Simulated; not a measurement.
# GdLuAl₄: molecular dynamics (part 1 of 5)

System: GdLuAl₄ (disordered cell, 18 atoms in the cell).
Method: DFT PBE, scalar-relativistic, plane waves, PAW, spin-polarised.

The structure derives from a Materials Project entry. It belongs to a series of runs on one base structure; here: melt, thermostat set to 2040 K. Figures and captions count atoms from 1; the log counts them from 0 in places.

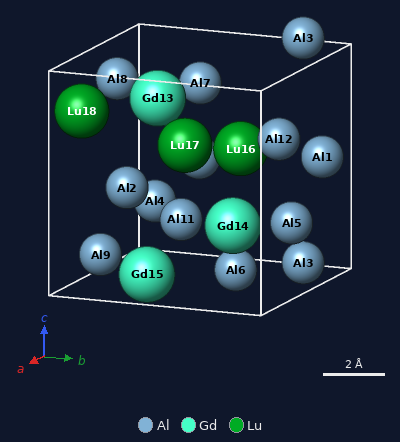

The input geometry (spheres-only view of the cell of the calculation, seen slightly off an axis; atoms are numbered from 1 in the order of the input). An atom can appear more than once, as a periodic image.

**Results in brief**

| quantity | value |
| --- | --- |
| outcome | finished |
| mean temperature over the second half | 1943 K |
| trajectory | 240 steps, 720 fs |
| ensemble | nvt_langevin |
| temperature in the input | 2040 K |
| time step | 3.0 fs |
| electrons treated | 165 |
| potential energy (free energy of the electrons) (last step) | −78643.0638 eV |
| Fermi energy (last step) | 8.548 eV |
| gap on the k-point mesh (last step) | 0.05 eV |
| net moment of the cell (last step) | 24.28 μB |
| integrated absolute moment (last step) | 24.71 μB |
| pressure (without the kinetic term) (last step) | −0.35 GPa |
| largest force (length of the vector) (last step) | 3.109 eV/Å |
| hardware | 8 threads of Arm Neoverse V2, 24 GiB of memory available, shared host |
| wall time | 8.7 min (CPU time 61 min) |
| peak memory | 0.82 GiB |

**Notes**

The k-point mesh is coarse (a preliminary or cheap run), so energies and forces are approximate. The electronic state found may not be the lowest one. Notes on the run: the SCF threshold is loose for the printed forces; the SCF threshold is looser than advised for the printed stress. So coarse a mesh can miss the band edges, so the true gap of this method can be much smaller, or zero.

**Input file**
```yaml
crystal:
  lattice:
    - [7.6030685013, 0.0, 0.0]
    - [0.0, 7.6030685013, 0.0]
    - [0.0, 0.0, 7.6030685013]
  atoms:
    - { symbol: Al, position: [0.1355411963, 0.922314589, 0.5185227516] }
    - { symbol: Al, position: [0.8042759313, 0.2850261049, 0.4652818792] }
    - { symbol: Al, position: [0.0780204729, 0.8077225661, 1.0253917874] }
    - { symbol: Al, position: [1.0427558293, 0.0939081372, 0.229006749] }
    - { symbol: Al, position: [0.3932680601, 0.8868006383, 0.275881113] }
    - { symbol: Al, position: [0.384351134, 0.6194793588, 0.0410759156] }
    - { symbol: Al, position: [0.2342735699, 0.3886655762, 0.8205575155] }
    - { symbol: Al, position: [0.3450377962, 1.0437588453, 0.8326572355] }
    - { symbol: Al, position: [0.6801956341, 0.10747779, 0.12577606] }
    - { symbol: Al, position: [0.169643217, 0.3552010612, 0.4709680045] }
    - { symbol: Al, position: [0.5354453928, 0.4265146367, 0.2797523131] }
    - { symbol: Al, position: [0.6551014237, 0.9388951315, 0.7076657272] }
    - { symbol: Gd, position: [0.6107384143, 0.3475825582, 0.8280788209], spin: 7.9 }
    - { symbol: Gd, position: [0.7741224479, 0.7716178013, 0.3332263808], spin: 7.9 }
    - { symbol: Gd, position: [0.9398237039, 0.4366342352, 0.1207082377], spin: 7.9 }
    - { symbol: Lu, position: [0.4171640699, 0.6569458106, 0.5909515348] }
    - { symbol: Lu, position: [0.9230261438, 0.6084013315, 0.7071501459] }
    - { symbol: Lu, position: [0.9525335723, 0.1346964058, 0.8236087836] }
basis:
  ecutwfc: 420
kpoints:
  mp_grid: { grid: [1, 1, 1] }
hamiltonian:
  xc: pbe
scf:
  occupations: { method: gaussian, width: 0.1 }
  lower_state_search: "off"
  convergence: { dr2_threshold: 1.0e-06 }
output:
  forces: true
  stress: true
  eigenvalues: true
  populations: true
magnetization:
  spin_polarized: true
md:
  timestep: 3.0
  n_steps: 240
  ensemble: nvt_langevin
  friction: 0.04
  temperature: 2040
  initial_velocities: maxwell_boltzmann
  seed: 366848
```

Run as:
```bash
dft run input.yaml --threads 8 --pin off --max-ram 14336MiB --backend cpu --events-out ev --progress --plain --runs-dir out
```

**What the program printed**
```
Warning: md: disabling space-group detection — thermal motion breaks the input geometry's symmetry, so no spatial operation reduces the k-mesh or symmetrises the density; time reversal is kept, so that k and −k are solved as one point where they differ and the mesh holds both, and exact exchange and, on two spinor components, a DFT+U term hold to it where the run has them: on two components no moment then forms, and a state that bears one, which a typed moment (crystal.atoms[].spin; refused beside efield: under a hybrid functional) reaches, can lie lower, under hf by electronvolts; crystal.symmetry.detect: false (a key that needs symmetry detection or time reversal refuses this as the deck is read) with time_reversal: false beside it drops time reversal too
Warning: scf.convergence.dr2_threshold = 1e-6 eV is looser than this run's default, which is 1e-7 eV or tighter. The error in the forces grows as the threshold's square root, so leave the key out unless less accurate forces are enough
Warning: output.stress: scf.convergence.dr2_threshold = 1e-6 eV is looser than the 1.8e-9 eV advised for a printed stress (1e-10 eV for each atom of the cell: 18). What an SCF threshold leaves in a stress goes as its square root, and in the free energy as the threshold itself, and one threshold admits the most on a small cell: of the crystals measured, under no hybrid functional and no lock of the moments, on runs that ended without the residual-converged pass, on stresses that held no estimate of that error, the worst erred by over 100 MPa in a component at 1e-7 eV an atom and by under 5 at 1e-10. Set scf.convergence.dr2_threshold to 1.8e-9 eV or tighter. The threshold is an SCF's pass mark: one that does not reach it within its budget of iterations ends unconverged, or closes short of it on a stop that the run arms, and scf.convergence.dr2_threshold's page says what that costs each kind of run
Gd: projections on atomic orbitals take those of the free atom [Kr 4d10] 4f7 5s2 5p6 5d1 6s2, of charge +0.00 (hamiltonian.pseudopotentials.projection_atoms); the dataset's partial waves leave at most 2.5e-4 of an orbital's norm unspanned inside its sphere
Lu: projections on atomic orbitals take those of the free atom [Kr 4d10] 4f14 5s2 5p6 5d1 6s2, of charge +0.00 (hamiltonian.pseudopotentials.projection_atoms); the dataset's partial waves leave at most 5.1e-5 of an orbital's norm unspanned inside its sphere
Engine: dft, aarch64-unknown-linux-gnu
Pseudopotentials: kind: paw
Pseudopotential: Al, paw, valence charge 3, recommended cutoff 420 eV (normal), Al.paw
Pseudopotential: Gd, paw, valence charge 18, recommended cutoff 420 eV (normal), Gd.paw
Pseudopotential: Lu, paw, valence charge 25, recommended cutoff 420 eV (normal), Lu.paw
Functional definition: PBE
  parameter kappa = 0.804
  parameter beta = 0.06672455060314922
  exchange = pbe_x(kappa = kappa, mu = beta*pi^2/3)
  correlation = pbe_c(beta = beta)
Crystal: 18 atoms, lattice volume = 439.508 Å³
Basis set: ecut = 420 eV, 8601 PW (Γ), exchange–correlation on 108×108×108 points (8 copies of the dense FFT grid, shifted against one another)
Bands: 114, of which v1, the nominal top of the filled ones, is band 83 counted from 1 (82 counted from 0)
Symmetry: 1 space group operations
k-points: 1
Non-local potential: Al, projectors of the file, l = 0: 2, l = 1: 2, l = 2: 1
Non-local potential: Gd, projectors of the file, l = 0: 3, l = 1: 2, l = 2: 2, l = 3: 3
Non-local potential: Lu, projectors of the file, l = 0: 3, l = 1: 2, l = 2: 2, l = 3: 3
PAW form: soft (Blöchl's): semilocal exchange-correlation on the pseudo side does not see the compensation charge
PAW one-centre angular grid: Al, 110 points (default); XC on 64 Gauss nodes
PAW one-centre angular grid: Gd, 590 points (default); XC on 64 Gauss nodes
PAW one-centre angular grid: Lu, 590 points (default); XC on 64 Gauss nodes
Initial density: superposition of atomic densities (chi_scale 0.1, normalization cell)
Starting moments: Σ|m| = 23.7 μB on 3 of 18 sites
Initial wavefunctions: pseudopotential atomic-orbital guess
Functional: x = pbe(κ = 0.804, μ = 0.2195149727645171), c = pbe(β = 0.06672455060314922)
SCF iter   1: F=—  HF=-78640.795833 eV  |F-HF|=—  |Δ(HF+E_count)|=         —  Δρ=1.26e-1 (↑9.68e-2 ↓1.26e-1)  dr2=1.35e1  dr2_m=4.90e1  M=21.949 μB ∫|m|=23.740 μB  β_m=1.00  ethr=3.10e-3  ⟨swp⟩=9.0  Hψ=1157  notcnv=0
preconditioner: auto → Kerker (q_TF=auto, 2.317 Å⁻¹)  [metal: Δε(μ)=0.031 eV  Ē_g=6.117 eV  σ=0.100 eV  W_gap=0.17  n_scr=80 (ndim 8)  ℏωp=19.9 eV  f_vac=0.000  D(μ)=14.17/eV (n_scr^D=92)]
spin=Collinear: Kerker preconditioning applied to the charge; magnetization (m = ρ↑ − ρ↓) channel mixes plain (no charge-response kernel on spin).
SCF iter   2: F=—  HF=-78631.932527 eV  |F-HF|=—  |Δ(HF+E_count)|=    8.86e0  Δρ=1.40e-2 (↑1.17e-2 ↓1.40e-2)  dr2=8.73e0  dr2_m=1.17e-1  M=20.999 μB ∫|m|=22.070 μB  β_m=0.30  ethr=3.10e-3  ⟨swp⟩=4.0  Hψ=510  notcnv=0  defer=31
preconditioner: auto → Resta (q_TF=auto, 2.317 Å⁻¹)  ε∞=11.4  [insulator: Δε(μ)=0.232 eV  Ē_g=6.158 eV  σ=0.100 eV  W_gap=0.89  n_scr=80 (ndim 8)  ℏωp=19.9 eV  f_vac=0.000  D(μ)=6.13/eV (n_scr^D=26)  ε∞_Penn≈11.4]
spin=Collinear: Resta preconditioning applied to the charge; magnetization (m = ρ↑ − ρ↓) channel mixes plain (no charge-response kernel on spin).
SCF iter   3: F=—  HF=-78639.758290 eV  |F-HF|=—  |Δ(HF+E_count)|=    7.83e0  Δρ=1.99e-2 (↑8.75e-3 ↓1.99e-2)  dr2=4.45e0  dr2_m=3.06e-1  M=21.030 μB ∫|m|=22.801 μB  β_m=1.00  ethr=3.10e-3  ⟨swp⟩=4.5  Hψ=553  notcnv=0  defer=23
SCF iter   4: F=—  HF=-78641.890842 eV  |F-HF|=—  |Δ(HF+E_count)|=    2.13e0  Δρ=6.73e-3 (↑5.64e-3 ↓6.73e-3)  dr2=1.22e0  dr2_m=6.42e-3  M=21.015 μB ∫|m|=22.621 μB  β_m=0.30  ethr=2.70e-3  ⟨swp⟩=4.0  Hψ=395  notcnv=0  defer=23
SCF iter   5: F=—  HF=-78643.935829 eV  |F-HF|=—  |Δ(HF+E_count)|=    2.04e0  Δρ=2.95e-3 (↑2.95e-3 ↓2.66e-3)  dr2=2.33e-1  dr2_m=4.29e-3  M=21.015 μB ∫|m|=22.543 μB  β_m=0.30  ethr=7.41e-4  ⟨swp⟩=2.5  Hψ=439  notcnv=0  defer=25
SCF iter   6: F=—  HF=-78644.978011 eV  |F-HF|=—  |Δ(HF+E_count)|=    1.04e0  Δρ=2.26e-3 (↑1.22e-3 ↓2.26e-3)  dr2=3.19e-2  dr2_m=7.83e-3  M=21.012 μB ∫|m|=22.452 μB  β_m=0.30  ethr=1.41e-4  ⟨swp⟩=3.5  Hψ=472  notcnv=0  defer=25
SCF iter   7: F=—  HF=-78645.509167 eV  |F-HF|=—  |Δ(HF+E_count)|=   5.31e-1  Δρ=1.19e-3 (↑9.67e-4 ↓1.19e-3)  dr2=8.57e-3  dr2_m=3.23e-3  M=21.015 μB ∫|m|=22.493 μB  β_m=1.00  ethr=1.94e-5  ⟨swp⟩=3.5  Hψ=416  notcnv=0  defer=25
SCF iter   8: F=—  HF=-78645.773560 eV  |F-HF|=—  |Δ(HF+E_count)|=   2.64e-1  Δρ=4.42e-4 (↑3.24e-4 ↓4.42e-4)  dr2=2.41e-3  dr2_m=2.52e-4  M=21.013 μB ∫|m|=22.503 μB  β_m=1.00  ethr=5.20e-6  ⟨swp⟩=3.0  Hψ=431  notcnv=0  defer=25
SCF iter   9: F=—  HF=-78645.896580 eV  |F-HF|=—  |Δ(HF+E_count)|=   1.23e-1  Δρ=2.99e-4 (↑2.39e-4 ↓2.99e-4)  dr2=1.55e-3  dr2_m=6.84e-5  M=21.012 μB ∫|m|=22.518 μB  β_m=0.30  ethr=1.46e-6  ⟨swp⟩=3.0  Hψ=439  notcnv=0  defer=25
SCF iter  10: F=—  HF=-78645.959003 eV  |F-HF|=—  |Δ(HF+E_count)|=   6.24e-2  Δρ=2.25e-4 (↑2.25e-4 ↓1.97e-4)  dr2=4.77e-4  dr2_m=5.25e-5  M=21.012 μB ∫|m|=22.517 μB  β_m=1.00  ethr=9.37e-7  ⟨swp⟩=2.5  Hψ=393  notcnv=0  defer=25
SCF iter  11: F=—  HF=-78645.990952 eV  |F-HF|=—  |Δ(HF+E_count)|=   3.19e-2  Δρ=2.54e-4 (↑1.01e-4 ↓2.54e-4)  dr2=4.72e-4  dr2_m=5.38e-5  M=21.012 μB ∫|m|=22.536 μB  β_m=1.00  ethr=2.89e-7  ⟨swp⟩=2.5  Hψ=415  notcnv=0  defer=25
SCF iter  12: F=—  HF=-78646.006087 eV  |F-HF|=—  |Δ(HF+E_count)|=   1.51e-2  Δρ=1.64e-4 (↑1.45e-4 ↓1.64e-4)  dr2=3.20e-4  dr2_m=7.43e-6  M=21.012 μB ∫|m|=22.546 μB  β_m=0.30  ethr=2.86e-7  ⟨swp⟩=2.5  Hψ=363  notcnv=0  defer=25
Mixer restart at iter 12: flushing history
spin-set hold released at iteration 12 (settled: charge residual and site-moment steps within their bounds): the magnetisation degrees of freedom join the quasi-Newton model from the next iteration; the mixer history was flushed
SCF iter  13: F=—  HF=-78646.014245 eV  |F-HF|=—  |Δ(HF+E_count)|=   8.16e-3  Δρ=1.29e-4 (↑1.07e-4 ↓1.29e-4)  dr2=1.85e-4  dr2_m=7.91e-6  M=21.011 μB ∫|m|=22.549 μB  β_m=0.65  ethr=1.94e-7  ⟨swp⟩=2.0  Hψ=329  notcnv=0  defer=25
SCF iter  14: F=—  HF=-78646.022686 eV  |F-HF|=—  |Δ(HF+E_count)|=   8.44e-3  Δρ=2.16e-4 (↑1.08e-4 ↓2.16e-4)  dr2=4.32e-4  dr2_m=2.18e-5  M=21.012 μB ∫|m|=22.564 μB  β_m=0.53  ethr=1.12e-7  ⟨swp⟩=3.0  Hψ=478  notcnv=0  defer=25
SCF iter  15: F=—  HF=-78646.022531 eV  |F-HF|=—  |Δ(HF+E_count)|=   1.55e-4  Δρ=6.17e-5 (↑3.56e-5 ↓6.17e-5)  dr2=4.38e-5  dr2_m=4.24e-6  M=21.011 μB ∫|m|=22.559 μB  β_m=0.57  ethr=1.12e-7  ⟨swp⟩=3.0  Hψ=410  notcnv=0  defer=25
SCF iter  16: F=—  HF=-78646.022529 eV  |F-HF|=—  |Δ(HF+E_count)|=   1.80e-6  Δρ=5.13e-5 (↑2.64e-5 ↓5.13e-5)  dr2=2.66e-5  dr2_m=1.91e-6  M=21.011 μB ∫|m|=22.562 μB  β_m=0.50  ethr=2.66e-8  ⟨swp⟩=2.0  Hψ=351  notcnv=0  defer=25
SCF iter  17: F=—  HF=-78646.022524 eV  |F-HF|=—  |Δ(HF+E_count)|=   5.10e-6  Δρ=1.59e-5 (↑1.55e-5 ↓1.59e-5)  dr2=2.33e-6  dr2_m=6.52e-7  M=21.011 μB ∫|m|=22.562 μB  β_m=0.58  ethr=1.61e-8  ⟨swp⟩=2.0  Hψ=364  notcnv=0  defer=25
SCF iter  18: F=—  HF=-78646.022525 eV  |F-HF|=—  |Δ(HF+E_count)|=   1.79e-6  Δρ=1.18e-5 (↑9.20e-6 ↓1.18e-5)  dr2=1.21e-6  dr2_m=3.18e-7  M=21.011 μB ∫|m|=22.563 μB  β_m=0.79  ethr=6.06e-10  ⟨swp⟩=18.5  Hψ=1702  notcnv=0
SCF iter  19: F=—  HF=-78646.022527 eV  |F-HF|=—  |Δ(HF+E_count)|=   1.58e-6  Δρ=1.40e-5 (↑6.87e-6 ↓1.40e-5)  dr2=2.13e-6  dr2_m=1.71e-7  M=21.011 μB ∫|m|=22.564 μB  β_m=0.62  ethr=6.06e-10  ⟨swp⟩=8.5  Hψ=1127  notcnv=0
SCF iter  20: F=-78646.022527 eV  HF=-78646.022527 eV  |F-HF|=7.92e-8  |Δ(HF+E_count)|=   1.76e-7  Δρ=3.06e-6 (↑2.83e-6 ↓3.06e-6)  dr2=3.10e-8  dr2_m=3.04e-8  M=21.011 μB ∫|m|=22.565 μB  ethr=6.06e-10  ⟨swp⟩=6.0  Hψ=1090  notcnv=0
SCF 1 converged in 20 iterations: F = -78646.022527 eV  dr2 = 3.10e-8
  greatest PAW one-centre occupation: 1.000 electrons in one spin orbital (limit 2), on the Gd atom at site 14 (counted from 0), in its partial waves of l = 0
md step     0: t =     0.00 fs  T =  1926.7 K  F+E_penalty+E_count = -78646.02252723 eV  E_kin = 4.482737 eV  P_inst = 0.1491 GPa  (20 SCF iters)
Initial density: handed on by an earlier stage of this run
Starting moments: Σ|m| = 23.7 μB on 3 of 18 sites; this step starts from the density that it was given
Initial wavefunctions: those handed on with the density
iter 1 solved again at ethr=2.12e-5 eV; its pass at ethr=3.10e-3 eV (dr2=3.50e-2 eV) is discarded
SCF iter   1: F=—  HF=-78645.945956 eV  |F-HF|=—  |Δ(HF+E_count)|=         —  Δρ=5.75e-3 (↑4.86e-3 ↓5.75e-3)  dr2=3.56e-2  dr2_m=1.11e-1  M=21.009 μB ∫|m|=22.555 μB  β_m=0.30  ethr=2.12e-5  ⟨swp⟩=2.0  Hψ=1047  notcnv=0
preconditioner: auto → Resta (q_TF=auto, 2.317 Å⁻¹)  ε∞=13.2  [insulator: Δε(μ)=0.370 eV  Ē_g=5.484 eV  σ=0.100 eV  W_gap=0.99  n_scr=80 (ndim 8)  ℏωp=19.2 eV  f_vac=0.000  D(μ)=0.38/eV (n_scr^D=0)  ε∞_Penn≈13.2]
spin=Collinear: Resta preconditioning applied to the charge; magnetization (m = ρ↑ − ρ↓) channel mixes plain (no charge-response kernel on spin).
SCF iter   2: F=—  HF=-78645.961729 eV  |F-HF|=—  |Δ(HF+E_count)|=   1.58e-2  Δρ=4.14e-3 (↑3.54e-3 ↓4.14e-3)  dr2=1.35e-2  dr2_m=5.84e-2  M=21.008 μB ∫|m|=22.555 μB  β_m=0.65  ethr=2.12e-5  ⟨swp⟩=2.0  Hψ=257  notcnv=0
SCF iter   3: F=—  HF=-78645.985223 eV  |F-HF|=—  |Δ(HF+E_count)|=   2.35e-2  Δρ=1.31e-3 (↑5.90e-4 ↓1.31e-3)  dr2=2.08e-2  dr2_m=1.05e-3  M=21.007 μB ∫|m|=22.526 μB  β_m=0.49  ethr=8.19e-6  ⟨swp⟩=2.0  Hψ=423  notcnv=0
SCF iter   4: F=—  HF=-78645.981636 eV  |F-HF|=—  |Δ(HF+E_count)|=   3.59e-3  Δρ=2.49e-4 (↑1.86e-4 ↓2.49e-4)  dr2=1.04e-3  dr2_m=6.99e-5  M=21.008 μB ∫|m|=22.546 μB  β_m=0.53  ethr=8.19e-6  ⟨swp⟩=2.0  Hψ=431  notcnv=0
SCF iter   5: F=—  HF=-78645.981535 eV  |F-HF|=—  |Δ(HF+E_count)|=   1.01e-4  Δρ=7.22e-5 (↑6.56e-5 ↓7.22e-5)  dr2=8.33e-5  dr2_m=3.39e-6  M=21.008 μB ∫|m|=22.540 μB  β_m=0.51  ethr=6.31e-7  ⟨swp⟩=2.0  Hψ=379  notcnv=0
SCF iter   6: F=—  HF=-78645.981525 eV  |F-HF|=—  |Δ(HF+E_count)|=   1.06e-5  Δρ=5.66e-5 (↑3.05e-5 ↓5.66e-5)  dr2=4.02e-5  dr2_m=2.41e-6  M=21.008 μB ∫|m|=22.539 μB  β_m=0.49  ethr=5.05e-8  ⟨swp⟩=2.0  Hψ=382  notcnv=0
SCF iter   7: F=—  HF=-78645.981523 eV  |F-HF|=—  |Δ(HF+E_count)|=   1.42e-6  Δρ=2.84e-5 (↑2.07e-5 ↓2.84e-5)  dr2=1.00e-5  dr2_m=7.33e-7  M=21.008 μB ∫|m|=22.539 μB  β_m=0.48  ethr=2.44e-8  ⟨swp⟩=2.0  Hψ=298  notcnv=0
SCF iter   8: F=—  HF=-78645.981523 eV  |F-HF|=—  |Δ(HF+E_count)|=   3.00e-7  Δρ=1.93e-5 (↑1.32e-5 ↓1.93e-5)  dr2=3.82e-6  dr2_m=4.29e-7  M=21.008 μB ∫|m|=22.537 μB  β_m=0.52  ethr=6.07e-9  ⟨swp⟩=2.0  Hψ=379  notcnv=0
SCF iter   9: F=-78645.981524 eV  HF=-78645.981524 eV  |F-HF|=4.50e-8  |Δ(HF+E_count)|=   1.01e-6  Δρ=8.90e-6 (↑7.12e-6 ↓8.90e-6)  dr2=8.23e-7  dr2_m=1.34e-7  M=21.008 μB ∫|m|=22.537 μB  ethr=6.06e-10  ⟨swp⟩=8.5  Hψ=1463  notcnv=0
SCF 2 converged in 9 iterations: F = -78645.981524 eV  dr2 = 8.23e-7
[... from here on the iterations of each SCF are left out, up to the last one ...]
md step     1: t =     3.00 fs  T =  1617.3 K  F+E_penalty+E_count = -78645.98152395 eV  E_kin = 3.762911 eV  P_inst = 0.0750 GPa  (9 SCF iters)
[... from here on the SCF iterations and repeated set-up lines of each step are left out, up to the last step ...]
SCF 3 converged in 9 iterations: F = -78645.887736 eV  dr2 = 4.05e-7
md step     2: t =     6.00 fs  T =  1643.6 K  F+E_penalty+E_count = -78645.88773638 eV  E_kin = 3.824140 eV  P_inst = 0.2124 GPa  (9 SCF iters)
SCF 4 converged in 9 iterations: F = -78645.728194 eV  dr2 = 3.29e-7
md step     3: t =     9.00 fs  T =  1653.5 K  F+E_penalty+E_count = -78645.72819435 eV  E_kin = 3.847160 eV  P_inst = 0.3815 GPa  (9 SCF iters)
SCF 5 converged in 9 iterations: F = -78645.532822 eV  dr2 = 2.43e-7
md step     4: t =    12.00 fs  T =  1828.2 K  F+E_penalty+E_count = -78645.53282231 eV  E_kin = 4.253714 eV  P_inst = 0.6491 GPa  (9 SCF iters)
SCF 6 converged in 9 iterations: F = -78645.333725 eV  dr2 = 5.65e-7
md step     5: t =    15.00 fs  T =  1499.3 K  F+E_penalty+E_count = -78645.33372487 eV  E_kin = 3.488432 eV  P_inst = 0.6049 GPa  (9 SCF iters)
SCF 7 converged in 10 iterations: F = -78645.136207 eV  dr2 = 3.75e-7
md step     6: t =    18.00 fs  T =  1354.7 K  F+E_penalty+E_count = -78645.13620736 eV  E_kin = 3.152029 eV  P_inst = 0.6540 GPa  (10 SCF iters)
SCF 8 converged in 9 iterations: F = -78644.984978 eV  dr2 = 9.30e-7
```
